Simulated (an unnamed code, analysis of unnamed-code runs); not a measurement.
**K2Se(111): segregation of As_Se**

How does the energy of As_Se change with depth under the (111) face of K2Se? Model: a cell of 36 host atoms with 1 Se taken out and 1 As put in, a symmetric slab with vacuum.

Method: plane-wave PAW DFT, PBE; a slab with vacuum, neutral defects, in the unnamed code.

## (1) Starting point

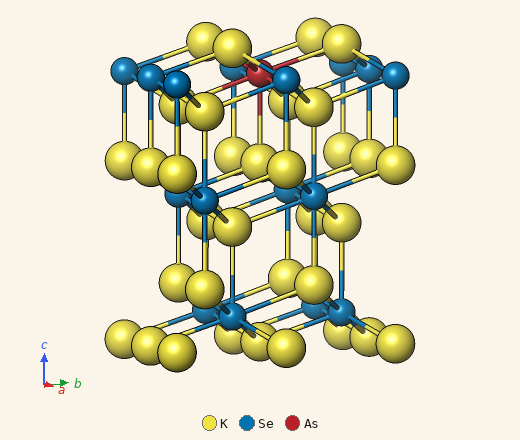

The starting structure, seen from the side, with the c axis up (potassium yellow, selenium blue, arsenic red). Bonds to atoms that aren't drawn are left out. Some periodic images of atoms are drawn too.

The cell holds 36 atoms: 24 K, 11 Se and 1 As. Cell: a = 10.850 Å, b = 10.850 Å, c = 24.000 Å, α = 90.0°, β = 90.0°, γ = 120.0°. It derives from K2Se (space group Fm-3m), repeated 2×2×1. Vacuum lies along c. Nearest the centre at fractional (0.501, 0.501, 0.689): As34 at 0.00 Å, K33 at 3.32 Å, K6 at 3.32 Å, K24 at 3.32 Å, K2 at 3.34 Å, K11 at 3.34 Å, K29 at 3.34 Å, K32 at 3.39 Å.

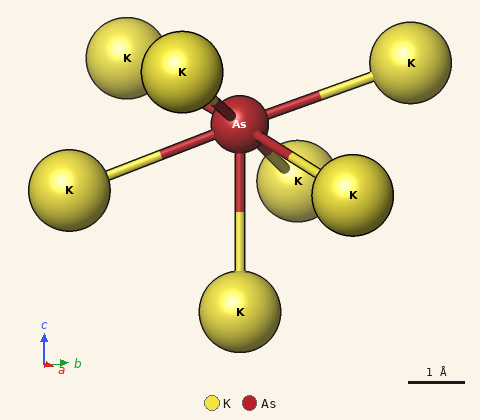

The atoms within 5 Å of the centre.

Structure file:

```xyz
36
Lattice="10.8497 0.0000 0.0000 -5.4249 9.3961 0.0000 0.0000 0.0000 24.0000" Properties=species:S:1:pos:R:3
K     0.0033    3.1410   10.8615
K     2.7162    1.5755   15.3654
K     0.0027    0.0050    6.3990
K     2.7150    1.5763    8.6444
K     0.0047    0.0091   13.1463
K     0.0007    3.1367   17.6137
Se    0.0022    0.0072   16.5308
Se    0.0029    3.1401    7.4781
Se    2.7157    1.5756   12.0061
K    -2.7095    7.8386   10.8606
K     0.0038    6.2697   15.3662
K    -2.7113    4.7065    6.3991
K     0.0048    6.2703    8.6449
K    -2.7075    4.7084   13.1471
K    -2.7097    7.8381   17.6086
Se   -2.7101    4.7053   16.5286
Se   -2.7117    7.8377    7.4811
Se    0.0037    6.2740   12.0034
K     5.4295    3.1409   10.8635
K     8.1405    1.5736   15.3617
K     5.4241    0.0071    6.3995
K     8.1403    1.5741    8.6402
K     5.4283    0.0087   13.1500
K     5.4301    3.1385   17.6159
Se    5.4294    0.0075   16.5308
Se    5.4259    3.1408    7.4782
Se    8.1402    1.5763   12.0025
K     2.7154    7.8405   10.8598
K     5.4254    6.2701   15.3624
K     2.7145    4.7066    6.3912
K     5.4249    6.2693    8.6457
K     2.7137    4.7072   13.1473
K     2.7169    7.8378   17.6155
As    2.7150    4.7043   16.5334
Se    2.7140    7.8377    7.4762
Se    5.4270    6.2743   12.0041
```

The cell's shortest repeat is 10.8 Å.

## (2) The clean slab

The slab is cut stoichiometric, symmetric and without a dipole, at the in-plane lattice of the database's bulk structure, and all its atoms relax. Miller indices refer to pymatgen's conventional standard cell, whose axes can be ordered otherwise than in the space-group symbol.

slab/input.yaml reads:

```yaml
crystal:
  lattice:
    - [5.424861, 0.0, 0.0]
    - [-2.71243, 4.698067, 0.0]
    - [0.0, 0.0, 24.0]
  atoms:
    - { symbol: K, position: [0.3333333, 0.6666667, 0.4538606] }
    - { symbol: K, position: [0.6666667, 0.3333333, 0.6384181] }
    - { symbol: K, position: [0.0, 0.0, 0.2693031] }
    - { symbol: K, position: [0.6666667, 0.3333333, 0.3615819] }
    - { symbol: K, position: [0.0, 0.0, 0.5461394] }
    - { symbol: K, position: [0.3333333, 0.6666667, 0.7306969] }
    - { symbol: Se, position: [0.0, 0.0, 0.6845575] }
    - { symbol: Se, position: [0.3333333, 0.6666667, 0.3154425] }
    - { symbol: Se, position: [0.6666667, 0.3333333, 0.5] }
basis:
  ecutwfc: 420
  xc_grid: 2
hamiltonian:
  xc: pbe
kpoints:
  mp_grid: { grid: [2, 2, 1] }
scf:
  occupations: { method: fermi_dirac, width: 0.01 }
  max_iter: 100
relax:
  f_tol: 0.01
  max_steps: 100
  random_displacement: { amplitude: 0.03, seed: 4615 }
output:
  forces: true
  eigenvalues: true
```

Launch:

```console
$ dft run input.yaml --threads 4 --pin off --max-ram 18841MiB --backend cpu --events-out ev --progress --plain --runs-dir out
```

Numbers of over 12 decimals in the logs are rounded to 6 here.

The program printed:

```text
[... repeated set-up lines and file paths are left out, and long positions are rounded to six places ...]
The last accepted step is kept in <dir> (removed where the run ends without a failure and the disk answers)
Engine: dft, aarch64-unknown-linux-gnu
Pseudopotentials: kind: paw
Pseudopotential: K, paw, valence charge 9, recommended cutoff 420 eV (normal), K.paw
Pseudopotential: Se, paw, valence charge 16, recommended cutoff 420 eV (normal), Se.paw
Functional definition: PBE
  parameter kappa = 0.804
  parameter beta = 0.066725
  exchange = pbe_x(kappa = kappa, mu = beta*pi^2/3)
  correlation = pbe_c(beta = beta)
Crystal: 9 atoms, lattice volume = 611.673 Å³
Basis set: ecut = 420 eV, 11907 PW (Γ), exchange–correlation on 80×80×324 points (8 copies of the dense FFT grid, shifted against one another)
Bands: 62, of which v1, the nominal top of the filled ones, is band 51 counted from 1 (50 counted from 0)
Symmetry: 1 space group operations
k-points: 4
Non-local potential: K, projectors of the file, l = 0: 3, l = 1: 2, l = 2: 2
Non-local potential: Se, projectors of the file, l = 0: 2, l = 1: 2, l = 2: 3, l = 3: 1
PAW form: soft (Blöchl's): semilocal exchange-correlation on the pseudo side does not see the compensation charge
PAW one-centre angular grid: K, 110 points (default); XC on 64 Gauss nodes
PAW one-centre angular grid: Se, 590 points (default); XC on 64 Gauss nodes
Initial density: superposition of atomic densities (neutral atoms: chi_scale 0, normalization atom), corrected by the library's trained network
Initial wavefunctions: pseudopotential atomic-orbital guess
Functional: x = pbe(κ = 0.804, μ = 0.219515), c = pbe(β = 0.066725)
SCF iter   1: F=—  HF=-25643.234971 eV  |F-HF|=—  |Δ(HF+E_count)|=         —  Δρ=9.33e-4  dr2=2.60e-2  ethr=1.77e-3  ⟨swp⟩=10.2  Hψ=1226  notcnv=0
preconditioner: auto → Resta (q_TF=auto, 2.024 Å⁻¹)  ε∞=1.8  [insulator: Δε(μ)=1.975 eV  Ē_g=13.189 eV  σ=0.010 eV  W_gap=1.00  n_scr=80 (ndim 8)  ℏωp=11.6 eV  f_vac=0.494  D(μ)=0.00/eV (n_scr^D=0)  ε∞_Penn≈1.8  vacuum switching on, ρ_ref=1.3e-2 e/Å³]
SCF iter   2: F=—  HF=-25643.231599 eV  |F-HF|=—  |Δ(HF+E_count)|=   3.37e-3  Δρ=3.81e-4  dr2=2.26e-3  ethr=2.55e-5  ⟨swp⟩=3.2  Hψ=393  notcnv=0  defer=21
SCF iter   3: F=—  HF=-25643.232996 eV  |F-HF|=—  |Δ(HF+E_count)|=   1.40e-3  Δρ=1.72e-4  dr2=4.01e-4  ethr=2.21e-6  ⟨swp⟩=3.8  Hψ=469  notcnv=0  defer=21
SCF iter   4: F=—  HF=-25643.233779 eV  |F-HF|=—  |Δ(HF+E_count)|=   7.83e-4  Δρ=7.02e-5  dr2=9.80e-5  ethr=3.93e-7  ⟨swp⟩=3.0  Hψ=323  notcnv=0  defer=21
SCF iter   5: F=—  HF=-25643.233873 eV  |F-HF|=—  |Δ(HF+E_count)|=   9.43e-5  Δρ=1.75e-5  dr2=3.22e-6  ethr=9.61e-8  ⟨swp⟩=2.8  Hψ=292  notcnv=0  defer=21
[...]
SCF 1 converged in 8 iterations: F = -25643.233874 eV  dr2 = 1.61e-9
[...]
relax step   1: F+E_penalty+E_count = -25643.23387429 eV  Δ(F+E_penalty+E_count) = +0.000e0 eV  max|allowed force component| = 1.622e-1 eV/Å  Δτ_max = 0.0000 Å  (8 SCF iters, dr2 threshold 2.50e-6 eV, accepted)
[...]
relax step   2: F+E_penalty+E_count = -25643.24853384 eV  Δ(F+E_penalty+E_count) = -1.466e-2 eV  max|allowed force component| = 2.833e-2 eV/Å  Δτ_max = 0.0757 Å  (6 SCF iters, dr2 threshold 1.64e-6 eV, accepted)
[...]
relax step   4: F+E_penalty+E_count = -25643.25037731 eV  Δ(F+E_penalty+E_count) = -1.559e-4 eV  max|allowed force component| = 6.792e-4 eV/Å  Δτ_max = 0.0086 Å  (5 SCF iters, accepted)
SCF converged after 5 iterations
Free energy (F): -25643.250377 eV
Harris-Foulkes:  -25643.250377 eV  (|F-HF|=1.73e-9)
Internal energy: -25643.250377 eV  (E = F + TS)
E sigma→0 (E₀):  -25643.250377 eV
Fermi energy:    1.154845 eV
--- Per-component energies (eV) ---
  E_band       = -2218.978042
  E_kinetic    = 1882.419182
  E_local      = -43609.939617  (includes V_loc(G=0)·N_el)
  E_nonlocal   = -1711.966476
  E_hartree    = 21011.857680
  E_xc         = -1126.023773
  E_vxc        = -1286.985323  (∫ρ·V_xc dr)
  E_paw        = -10424.931318  (= ΣΔE_a)
  E_vpaw       = 483.785936  (= ΣTr[D̂ρ^β])
  E_aug_tail   = -0.001776  (compensation charges beyond the density's cutoff)
  E_ewald      = 8335.335721
  E_smearing   = -0.000000  (= −TS)
  E_closure    = -0.000000  (closes the sum)
  Σ components = -25643.250377   (vs F -25643.250377, Δ=0.00e0)
--- Forces (eV/Å), atoms counted from 1 ---
  atom   1  K     -0.00004696    -0.00001338    -0.00011610
  atom   2  K      0.00018681    -0.00010571     0.00024046
  atom   3  K     -0.00034935    -0.00019454    -0.00068310
  atom   4  K      0.00004373     0.00037501    -0.00014676
  atom   5  K     -0.00006650    -0.00001504     0.00017554
  atom   6  K     -0.00054969    -0.00021139    -0.00024132
  atom   7  Se     0.00049512    -0.00009371     0.00029934
  atom   8  Se     0.00014010     0.00026650     0.00037828
  atom   9  Se     0.00011876    -0.00001357     0.00005829
  max |Σ_I F_I| component: 3.54e-5 eV/Å
--- Band table (eV) ---
  k-point 0: bands = ["-44.7026", "-44.6994", "-44.6994", "-44.6929", [... 54 left out ...] "5.4383", "5.4389", "5.5162", "5.5163"]
  k-point 1: bands = ["-44.7026", "-44.6994", "-44.6994", "-44.6929", [... 54 left out ...] "5.0517", "5.1962", "5.2689", "5.4782"]
  [... further k-points left out ...]
--- Relaxed structure (4 steps of the walk, 4 accepted, 0 SCFs on fresh bases) ---
  F+E_penalty+E_count = -25643.25037731 eV   max|allowed force component| = 6.792e-4 eV/Å
  atoms:
    - { symbol: K, position: [0.334666, 0.668323, 0.453010] }
    - { symbol: K, position: [0.668043, 0.335263, 0.639695] }
    - { symbol: K, position: [0.001364, 0.001475, 0.268013] }
    - { symbol: K, position: [0.667955, 0.334780, 0.360675] }
    - { symbol: K, position: [0.001351, 0.001749, 0.547358] }
    - { symbol: K, position: [0.334810, 0.668654, 0.732393] }
    - { symbol: Se, position: [0.001383, 0.001960, 0.687824] }
    - { symbol: Se, position: [0.334634, 0.668108, 0.312545] }
    - { symbol: Se, position: [0.667997, 0.335037, 0.500182] }
```

Wall time 18 s (4 threads of Arm Neoverse N1, shared host); peak memory 1 GiB; 67 s of CPU time.

Step by step:

| step | energy less that of the first step (eV) | largest force component (eV/Å) |
| --- | --- | --- |
| 1 | 0.0000 | 0.1622 |
| 2 | -0.0147 | 0.0283 |
| 3 | -0.0163 | 0.0115 |
| 4 | -0.0165 | 0.0007 |

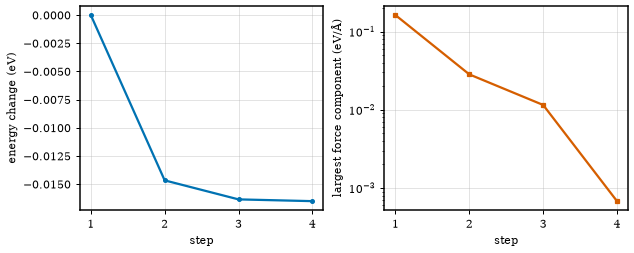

Energy and largest force along the relaxation.

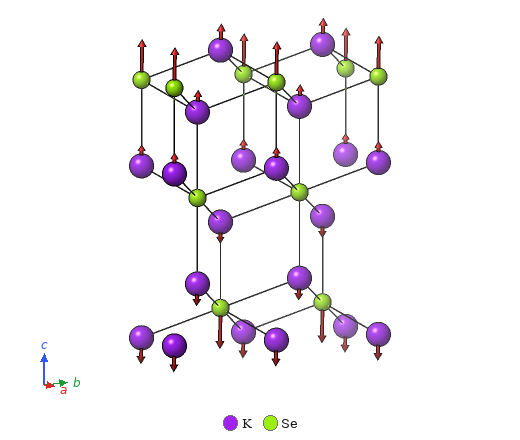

Displacements in the relaxation from the typed sites, exaggerated, the mean shift taken out; the longest in the cell stands for 0.07 Å. Bonds to atoms that aren't drawn are left out. 1×2×1 cells are drawn. Some periodic images of atoms are drawn too.

The atoms that moved most (Å, from the sites as typed, ahead of the random displacement, the mean shift of all atoms taken out):

| atom | dx | dy | dz | length |
| --- | --- | --- | --- | --- |
| Se8 | 0.000 | -0.001 | -0.074 | 0.074 |
| Se7 | -0.001 | 0.001 | 0.074 | 0.074 |
| K6 | 0.000 | 0.001 | 0.036 | 0.036 |
| K3 | 0.001 | -0.001 | -0.035 | 0.035 |
| K4 | 0.000 | -0.001 | -0.026 | 0.026 |
| K2 | 0.000 | 0.001 | 0.026 | 0.026 |
| K1 | 0.000 | 0.000 | -0.025 | 0.025 |
| K5 | 0.000 | 0.000 | 0.025 | 0.025 |

With the common shift taken out, atoms move by up to 0.07 Å from the bulk-cut sites, and by up to 0.07 Å along the normal.

On a dense mesh the slab's energy differs by 19 meV an atom, so the supercells take one more k-point along each vector.

## (3) Does the supercell reconstruct?

The clean supercell is relaxed from displaced atoms, since a reconstruction that only the larger cell allows would otherwise be counted to the defect.

pristine.relax/input.yaml reads:

```yaml
crystal:
  lattice:
    - [10.849722, 0.0, 0.0]
    - [-5.42486, 9.396134, 0.0]
    - [0.0, 0.0, 24.0]
  atoms:
    - { symbol: K, position: [0.16733292, 0.33416142, 0.45301023] }
    - { symbol: K, position: [0.33402154, 0.16763135, 0.63969498] }
    - { symbol: K, position: [0.00068195, 0.00073761, 0.26801347] }
    - { symbol: K, position: [0.33397729, 0.16738983, 0.3606752] }
[... 26 atom lines left out ...]
    - { symbol: K, position: [0.83397729, 0.66738983, 0.3606752] }
    - { symbol: K, position: [0.50067561, 0.50087462, 0.54735757] }
    - { symbol: K, position: [0.66740518, 0.83432692, 0.73239315] }
    - { symbol: Se, position: [0.50069164, 0.50098019, 0.68782408] }
    - { symbol: Se, position: [0.66731708, 0.83405377, 0.3125446] }
    - { symbol: Se, position: [0.83399872, 0.66751831, 0.50018238] }
basis:
  ecutwfc: 420
  xc_grid: 2
hamiltonian:
  xc: pbe
kpoints:
  mp_grid: { grid: [2, 2, 1] }
scf:
  occupations: { method: fermi_dirac, width: 0.01 }
  max_iter: 80
output:
  forces: true
relax:
  f_tol: 0.015
  max_steps: 80
  random_displacement: { amplitude: 0.05, seed: 4624 }
```

The program printed:

```text
[...]
Crystal: 36 atoms, lattice volume = 2446.691 Å³
Basis set: ecut = 420 eV, 47721 PW (Γ), exchange–correlation on 150×150×324 points (8 copies of the dense FFT grid, shifted against one another)
Bands: 245, of which v1, the nominal top of the filled ones, is band 204 counted from 1 (203 counted from 0)
Symmetry: 1 space group operations
k-points: 4
[...]
SCF iter   1: F=—  HF=-102573.588231 eV  |F-HF|=—  |Δ(HF+E_count)|=         —  Δρ=4.90e-4  dr2=5.05e-2  ethr=1.77e-3  ⟨swp⟩=7.0  Hψ=4184  notcnv=0  defer=53
[...]
SCF iter   6: F=-102573.598629 eV  HF=-102573.598629 eV  |F-HF|=2.30e-7  |Δ(HF+E_count)|=   1.32e-5  Δρ=3.90e-6  dr2=5.88e-7  ethr=1.38e-9  ⟨swp⟩=4.0  Hψ=2701  notcnv=0
SCF 1 converged in 6 iterations: F = -102573.598629 eV  dr2 = 5.88e-7
[...]
- { symbol: Se, position: [0.001346, 0.001248, 0.688607] }
    - { symbol: Se, position: [0.168115, 0.334666, 0.311409] }
    - { symbol: Se, position: [0.334898, 0.168161, 0.500077] }
    - { symbol: K, position: [0.168139, 0.834711, 0.452348] }
    - { symbol: K, position: [0.334736, 0.667741, 0.640083] }
[...]
- { symbol: Se, position: [0.001351, 0.501245, 0.688515] }
    - { symbol: Se, position: [0.167896, 0.834624, 0.311533] }
    - { symbol: Se, position: [0.334962, 0.668202, 0.499965] }
[...]
- { symbol: Se, position: [0.501575, 0.001273, 0.688606] }
    - { symbol: Se, position: [0.667984, 0.334740, 0.311413] }
    - { symbol: Se, position: [0.834902, 0.168237, 0.499926] }
[...]
- { symbol: K, position: [0.501402, 0.501385, 0.266125] }
    - { symbol: K, position: [0.834374, 0.667705, 0.360060] }
    - { symbol: K, position: [0.501354, 0.501449, 0.547625] }
    - { symbol: K, position: [0.668245, 0.834630, 0.733803] }
    - { symbol: Se, position: [0.501320, 0.501141, 0.688714] }
    - { symbol: Se, position: [0.667973, 0.834621, 0.311329] }
    - { symbol: Se, position: [0.834829, 0.668235, 0.499994] }
[key lines of the parts left out:]
SCF converged after 2 iterations
Free energy (F): -102573.695320 eV
Fermi energy:    1.124506 eV
```

Elapsed: 3.3 min, on 4 threads; peak memory 9.2 GiB.

Atoms end at most 0.04 Å from the small cell's positions, so the small cell's structure is at least a local minimum.

[end of part 1 of 2]

[Logs are printed without paths, hosts, clocks, repeated set-up lines and the standing remarks that a program may print on its own settings, such as how far it seeks lower states.]

[Hosts, paths, dates, database ids (printed as entryN), source tags and the programs' standing remarks are cut or masked in the printed files.]

[Maps of the electrostatic potential energy from the unnamed code leave out the sawtooth potential of an applied field or a dipole correction, so their vacuum need not be flat.]
